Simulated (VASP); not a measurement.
# MnS with LDA: from relaxation to properties

Wanted: the relaxed cell of MnS and its properties. The steps: rough relaxation of the start cell, relaxing cell and atoms (LDA), second relaxation, single point with fields (LDA), bands along the symmetry lines (LDA), density of states (LDA), core levels (LDA), volume scan with LDA and fit for LDA. The cell is invented: it takes the structure of a Materials Project entry for MnSe (space group 225 there), with some of its atoms replaced by other elements, volume scaled by an estimate. It may not be a known or stable phase. The atoms of the start are displaced at random from the sites of a Fm-3m cell.

Calculated with VASP 6.6.1; LDA, spin-polarised from a ferromagnetic start (one magnetic atom a cell); plane waves and PAW (Mn_pv, S), in the first sound run; inputs show where later runs differ.

### 1. The starting structure

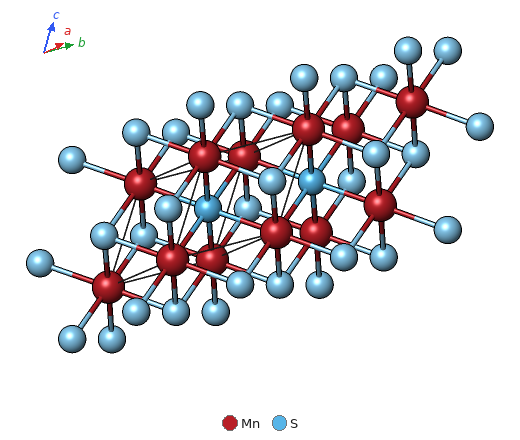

The starting structure, seen from a free direction (manganese red, sulfur blue). 1×2×1 cells are drawn. Some periodic images of atoms are drawn too.

### 2. Rough relaxation of the start cell

The start is only an estimate, so a cheap relaxation brings it near a minimum before any careful run. LDA, the lowest rung, knows the local density alone.

File INCAR:

```
SYSTEM = MnS
PREC = Normal
ENCUT = 400
EDIFF = 1E-05
NELM = 60
ISMEAR = 0
SIGMA = 0.05
LREAL = .FALSE.
ALGO = Fast
GGA = CA
NBANDS = 16
ISPIN = 2
MAGMOM = 4 0
LMAXMIX = 4
LORBIT = 11
LWAVE = .FALSE.
LCHARG = .FALSE.
IBRION = 2
NSW = 40
ISIF = 3
EDIFFG = -0.04
```

File POSCAR:

```
MnS
1.0
    0.0000000000      2.6798720000      2.6798720000
    2.6798720000      0.0000000000      2.6798720000
    2.6798720000      2.6798720000      0.0000000000
Mn S
1 1
Direct
    0.0043770000     -0.0021970000     -0.0024550000
    0.4888690000      0.5036230000      0.4959170000
```

File KPOINTS:

```
Automatic mesh
0
Gamma
5 5 5
0 0 0
```

Potentials, in the order of the species: Mn_pv and S (LDA family, release 64).

On the command line:

```
$ mpirun -np 1 vasp_std
```

Output:

```text
[banner, memory and clock lines left out]
running    1 mpi-ranks, on    1 nodes
 distrk:  each k-point on    1 cores,    1 groups
 distr:  one band on    1 cores,    1 groups

 POSCAR found type information on POSCAR MnS
 POSCAR found :  2 types and       2 ions
 LDA part: xc-table for (Slater(with rela. corr.)+CA(PZ))
 , standard interpolation
 POSCAR, INCAR and KPOINTS ok, starting setup
 FFT: planning ... GRIDC
 FFT: planning ... GRID_SOFT
 FFT: planning ... GRID
 WAVECAR not read
 entering main loop
       N       E                     dE             d eps       ncg     rms          rms(c)
DAV:   1     0.118733033937E+03    0.11873E+03   -0.93319E+03  4168   0.992E+02
DAV:   2    -0.107566835431E+02   -0.12949E+03   -0.12355E+03  4776   0.284E+02
DAV:   3    -0.158963580191E+02   -0.51397E+01   -0.51186E+01  4760   0.643E+01
DAV:   4    -0.159579682917E+02   -0.61610E-01   -0.61603E-01  4792   0.724E+00
DAV:   5    -0.159592586069E+02   -0.12903E-02   -0.12903E-02  4768   0.106E+00    0.105E+01
RMM:   6    -0.148819387731E+02    0.10773E+01   -0.65392E+00  4045   0.220E+01    0.109E+01
RMM:   7    -0.147247461013E+02    0.15719E+00   -0.66621E-01  4038   0.773E+00    0.540E+00
RMM:   8    -0.147177766058E+02    0.69695E-02   -0.53626E-02  4049   0.174E+00    0.268E+00
RMM:   9    -0.147100818295E+02    0.76948E-02   -0.14840E-02  4074   0.116E+00    0.332E-01
RMM:  10    -0.147104932803E+02   -0.41145E-03   -0.33268E-03  4034   0.519E-01    0.182E-01
RMM:  11    -0.147106950040E+02   -0.20172E-03   -0.77694E-04  4069   0.271E-01    0.138E-01
RMM:  12    -0.147107199183E+02   -0.24914E-04   -0.20625E-04  4127   0.137E-01    0.116E-01
RMM:  13    -0.147107260806E+02   -0.61623E-05   -0.62408E-05  3906   0.791E-02
   1 F= -.14710726E+02 E0= -.14709774E+02  d E =-.147107E+02  mag=     4.6058
 curvature:   0.00 expect dE= 0.000E+00 dE for cont linesearch  0.000E+00
 trial: gam= 0.00000 g(F)=  0.184E-03 g(S)=  0.104E+01 ort = 0.000E+00 (trialstep = 0.100E+01)
 search vector abs. value=  0.104E+01
 bond charge predicted
       N       E                     dE             d eps       ncg     rms          rms(c)
DAV:   1    -0.435608751383E+02   -0.28850E+02   -0.33813E+02  4048   0.228E+02    0.580E+01
RMM:   2    -0.341065469532E+02    0.94543E+01   -0.23162E+02  4270   0.161E+02    0.393E+01
RMM:   3    -0.161158490751E+02    0.17991E+02   -0.51248E+01  4046   0.624E+01    0.182E+01
RMM:   4    -0.145515187303E+02    0.15643E+01   -0.34287E+00  4041   0.163E+01    0.120E+01
RMM:   5    -0.148771723878E+02   -0.32565E+00   -0.73253E-01  4407   0.644E+00    0.104E+01
RMM:   6    -0.153905721720E+02   -0.51340E+00   -0.30635E-01  4055   0.471E+00    0.545E+00
RMM:   7    -0.153910239698E+02   -0.45180E-03   -0.75939E-02  4069   0.223E+00    0.356E+00
RMM:   8    -0.154012616897E+02   -0.10238E-01   -0.51601E-02  4182   0.158E+00    0.111E+00
RMM:   9    -0.153980718263E+02    0.31899E-02   -0.12653E-02  4084   0.877E-01    0.821E-01
RMM:  10    -0.153997665366E+02   -0.16947E-02   -0.29746E-03  4108   0.481E-01    0.598E-01
RMM:  11    -0.154012682278E+02   -0.15017E-02   -0.10271E-03  4167   0.280E-01    0.134E-01
RMM:  12    -0.154013155218E+02   -0.47294E-04   -0.27011E-04  4061   0.134E-01    0.913E-02
RMM:  13    -0.154013215383E+02   -0.60166E-05   -0.69496E-05  3376   0.587E-02
   2 F= -.15401322E+02 E0= -.15400789E+02  d E =-.690595E+00  mag=     3.7855
[... from here on, the cycles between the ionic steps are left out ...]
   3 F= -.15412760E+02 E0= -.15412450E+02  d E =-.702034E+00  mag=     3.7846
   4 F= -.15416323E+02 E0= -.15416016E+02  d E =-.705597E+00  mag=     3.7840
   5 F= -.15415839E+02 E0= -.15415532E+02  d E =-.705113E+00  mag=     3.7840
   6 F= -.15422908E+02 E0= -.15422594E+02  d E =-.706913E-02  mag=     3.7840
   7 F= -.15423601E+02 E0= -.15423287E+02  d E =-.776174E-02  mag=     3.7840
   8 F= -.15423626E+02 E0= -.15423313E+02  d E =-.778755E-02  mag=     3.7840
   9 F= -.15423589E+02 E0= -.15423273E+02  d E =0.372657E-04  mag=     3.7840
 trial-energy change:    0.000037  1 .order    0.000015   -0.000621    0.000651
 step:   0.5396(harm=  0.5396)  dis= 0.00022  next Energy=   -15.423778 (dE=-0.152E-03)
 bond charge predicted
       N       E                     dE             d eps       ncg     rms          rms(c)
DAV:   1    -0.154275200709E+02   -0.39309E-02   -0.53688E-02  4032   0.344E+00    0.577E-01
RMM:   2    -0.154247328070E+02    0.27873E-02   -0.15077E-02  4050   0.125E+00    0.580E-01
RMM:   3    -0.154238546810E+02    0.87813E-03   -0.15010E-03  4062   0.368E-01    0.135E-01
RMM:   4    -0.154237795309E+02    0.75150E-04   -0.27670E-04  4140   0.119E-01    0.649E-02
RMM:   5    -0.154237619686E+02    0.17562E-04   -0.50619E-05  3665   0.589E-02    0.339E-02
RMM:   6    -0.154237580459E+02    0.39227E-05   -0.10333E-05  2461   0.294E-02
  10 F= -.15423758E+02 E0= -.15423443E+02  d E =-.131631E-03  mag=     3.7840
 curvature:  -0.27 expect dE=-0.874E-05 dE for cont linesearch -0.461E-05
 trial: gam= 0.00000 g(F)=  0.313E-05 g(S)=  0.292E-04 ort =-0.980E-04 (trialstep = 0.992E+00)
 search vector abs. value=  0.323E-04
 reached required accuracy - stopping structural energy minimisation
```

Elapsed: 65 s, on 1 MPI rank of Intel Xeon 6975P-C (Granite Rapids), shared host; peak memory 0.15 GiB.

The logs omit lines about the potential files and the build; timing stands in the text.

OUTCAR, selected parts (step 2):

```text
ion  position               nearest neighbor table
   1  0.004  0.998  0.998-   2 2.63   2 2.65   2 2.67   2 2.69   2 2.71   2 2.73
   2  0.489  0.504  0.496-   1 2.63   1 2.65   1 2.67   1 2.69   1 2.71   1 2.73

  LATTYP: Found a face centered cubic cell.
 ALAT       =     5.3597440000

 Subroutine GETGRP returns: Found  1 space group operations
 (whereof  1 operations were pure point group operations)

The static configuration has the point symmetry C_1 .

 Found     63 irreducible k-points:

   k-points           NKPTS =     63   k-points in BZ     NKDIM =     63   number of bands    NBANDS=     16

   dimension x,y,z NGX =    20 NGY =   20 NGZ =   20
   dimension x,y,z NGXF=    40 NGYF=   40 NGZF=   40

   ENCUT  =  400.0 eV  29.40 Ry    5.42 a.u.   6.18  6.18  6.18*2*pi/ulx,y,z

   NELECT =      19.0000    total number of electrons

 k-points in reciprocal lattice and weights: Automatic mesh
   0.00000000  0.00000000  0.00000000       0.008
   0.20000000  0.00000000  0.00000000       0.016
   0.00000000  0.20000000  0.00000000       0.016
   0.00000000  0.00000000  0.20000000       0.016
   0.20000000  0.20000000  0.20000000       0.016
   0.40000000  0.00000000  0.00000000       0.016
   0.00000000  0.40000000  0.00000000       0.016
   0.00000000  0.00000000  0.40000000       0.016
   0.40000000  0.40000000  0.40000000       0.016
[...]
-0.40000000  0.20000000 -0.20000000       0.016
   0.20000000  0.40000000 -0.40000000       0.016

 average (electrostatic) potential at core
       1 -66.4163       2 -83.8942

 E-fermi :   9.0774

 spin component 1
 k-point     1 :       0.0000    0.0000    0.0000
  band No.  band energies     occupation
    ...
      8       6.1060      1.00000
      9       6.1062      1.00000
     10       7.1525      1.00000
     11       7.1528      1.00000
     12       7.1547      1.00000
     13      13.0558      0.00000
     14      18.5469      0.00000
     15      18.5482      0.00000
     16      18.5494      0.00000

 k-point     2 :       0.2000    0.0000    0.0000
  band No.  band energies     occupation
    ...
      8       6.2850      1.00000
      9       6.2862      1.00000
     10       7.0127      1.00000
     11       8.8310      1.00000
     12       8.8322      1.00000
     13      14.2695      0.00000
     14      17.1142      0.00000
     15      17.8163      0.00000
     16      17.8245      0.00000

 k-point     3 :       0.0000    0.2000    0.0000
  band No.  band energies     occupation
    ...
      8       6.2853      1.00000
      9       6.2862      1.00000
     10       7.0124      1.00000
     11       8.8312      1.00000
     12       8.8323      1.00000
     13      14.2700      0.00000
     14      17.1129      0.00000
     15      17.8173      0.00000
     16      17.8245      0.00000

 k-point     4 :       0.0000    0.0000    0.2000
  band No.  band energies     occupation
    ...
      8       6.2855      1.00000
      9       6.2861      1.00000
     10       7.0124      1.00000
     11       8.8315      1.00000
     12       8.8321      1.00000
     13      14.2701      0.00000
     14      17.1128      0.00000
     15      17.8179      0.00000
     16      17.8240      0.00000

 k-point     5 :       0.2000    0.2000    0.2000
  band No.  band energies     occupation
    ...
      8       6.2850      1.00000
      9       6.2863      1.00000
     10       7.0126      1.00000
     11       8.8309      1.00000
     12       8.8324      1.00000
     13      14.2698      0.00000
     14      17.1135      0.00000
     15      17.8163      0.00000
     16      17.8251      0.00000

 k-point     6 :       0.4000    0.0000    0.0000
  band No.  band energies     occupation
    ...
      6       3.7575      1.00000
      7       3.7578      1.00000
      8       6.8257      1.00000
      9       6.8259      1.00000
     10       7.3343      1.00000
     11      10.5237      0.00000
     12      10.5281      0.00000
     13      12.5782      0.00000
     14      15.3594      0.00000
     15      15.3686      0.00000
    ...

  Total        0.0265351      0.0078761      0.0209957     -0.0007516      0.0007494     -0.0004609
  in kB        1.5196245      0.4510528      1.2023889     -0.0430422      0.0429148     -0.0263940
  external PRESSURE =       1.0576887 kB  Pullay stress =       0.0000000 kB

  energy-cutoff  :      400.00
  volume of cell :       27.98
      direct lattice vectors                 reciprocal lattice vectors
     0.000128684  2.410134548  2.409094568    -0.207580100  0.207463703  0.207551534
     2.408891875 -0.000101032  2.409324402     0.207570665 -0.207433553  0.207512012
     2.408910961  2.410382859 -0.000120336     0.207567416  0.207420826 -0.207521455

 POSITION                                       TOTAL-FORCE (eV/Angst)
 -----------------------------------------------------------------------------------
      2.40293      4.80418      2.40234        -0.001470      0.004218      0.003540
      2.40276      2.39451      2.40295         0.001470     -0.004218     -0.003540
 -----------------------------------------------------------------------------------
    total drift:                               -0.001412     -0.001178      0.000377

  FREE ENERGIE OF THE ION-ELECTRON SYSTEM (eV)
  ---------------------------------------------------
  free  energy   TOTEN  =       -15.4237580459 eV

  energy  without entropy=      -15.4231278243  energy(sigma->0) =      -15.42344294

 reached required accuracy - stopping structural energy minimisation

 total charge
# of ion       s       p       d       tot
------------------------------------------
    1        0.271   6.245   5.119  11.635
    2        1.323   2.418   0.000   3.741
--------------------------------------------------
tot          1.594   8.663   5.119  15.377

 magnetization (x)
# of ion       s       p       d       tot
------------------------------------------
    1        0.052   0.040   3.355   3.447
    2        0.023   0.065   0.000   0.088
--------------------------------------------------
tot          0.074   0.105   3.355   3.535

[... 6 further parts left out ...]
```

The cell holds one magnetic atom, so no antiferromagnetic order fits into it. The k-mesh is coarse for a metal. This relaxation is a rough one on cheap settings, only to bring the start near its minimum. After so large a change of volume the plane waves of the start cell no longer fit, so the final stress carries a basis-set error.

Relaxation path:

```csv
step,energy less that of the first step (eV),largest force (eV/Å),pressure (GPa),volume (Å³)
1,0.0000,0.0436,-15.79,38.49
2,-0.6906,0.2863,-4.06,28.86
3,-0.7020,0.3528,2.32,27.54
4,-0.7056,0.3337,0.19,28.00
5,-0.7051,0.3260,-0.85,28.18
6,-0.7122,0.0976,-0.74,28.11
7,-0.7129,0.0243,-0.42,28.06
8,-0.7129,0.0075,-0.49,28.07
9,-0.7129,0.0012,0.54,27.88
10,-0.7130,0.0057,0.11,27.98
```

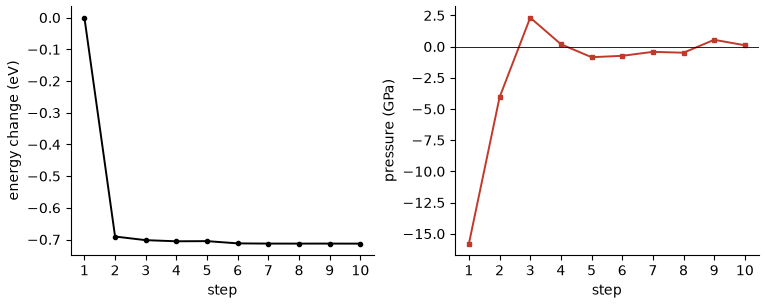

Energy and pressure along the relaxation.

```csv
cell as run,before,after,change
a (Å),3.790,3.408,-10.1 %
b (Å),3.790,3.407,-10.1 %
c (Å),3.790,3.408,-10.1 %
α (°),60.00,60.02,+0.0 %
β (°),60.00,59.98,-0.0 %
volume (Å³/atom),19.25,13.99,-27.3 %
```

The atoms that moved most (Å, as changes of fractional coordinates times the final cell):

```csv
atom,dx,dy,dz,length
Mn1,0.005,-0.021,-0.012,0.025
S2,-0.005,0.021,0.012,0.025
```

Final coordinates:

```
Mn S
1.0
     0.00013    2.41013    2.40909
     2.40889   -0.00010    2.40932
     2.40891    2.41038   -0.00012
Mn S
1 1
Direct
  0.99650 0.00074 0.99672
  0.49674 0.50068 0.49674
```

This step gave:

| Property | Result |
| --- | --- |
| electrons | 19 |
| bands | 16 |
| irreducible k-points | 63 |
| symmetry operations | 1 |
| free energy (TOTEN) | -15.42 eV |
| energy at zero smearing | -15.42 eV |
| Fermi energy | 9.077 eV |
| pressure | 0.1058 GPa |
| moment of the cell, from the last line of the log | 3.784 μB |
| metallic | yes |
| SCF cycles over all ionic steps | 78 |

Spin moment in the PAW sphere by atom:

```csv
atom,spin moment in the PAW sphere (μB)
Mn1,3.45
S2,0.09
```

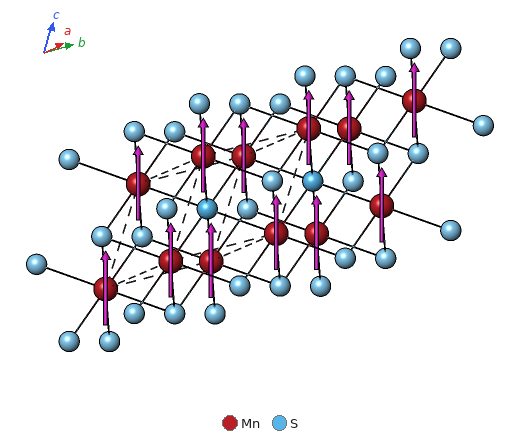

Spin moment in the PAW sphere as arrows, the longest 3.45 μB. Up and down stand for the sign. Arrows give size and sign along the axis of quantisation, drawn up and down the page. 1×2×1 cells are drawn. Some periodic images of atoms are drawn too.

It ends with a largest force of 0.006 eV/Å and a pressure of 0.11 GPa.

[end of part 1 of 5]

[Lines on the potential files, build, host, timing and source positions are cut from VASP's logs without a mark.]

[Logs are printed without paths, hosts, clocks, repeated set-up lines and the standing remarks that a program may print on its own settings, such as how far it seeks lower states.]

[Hosts, paths, dates, database ids (printed as entryN), source tags and the programs' standing remarks are cut or masked in the printed files.]

[A measured line is paired with the nearest computed mode of its activity, which favours agreement.]

[In band tables of VASP the shares of atoms and orbitals are scaled to a sum of 1 inside the atoms' spheres.]
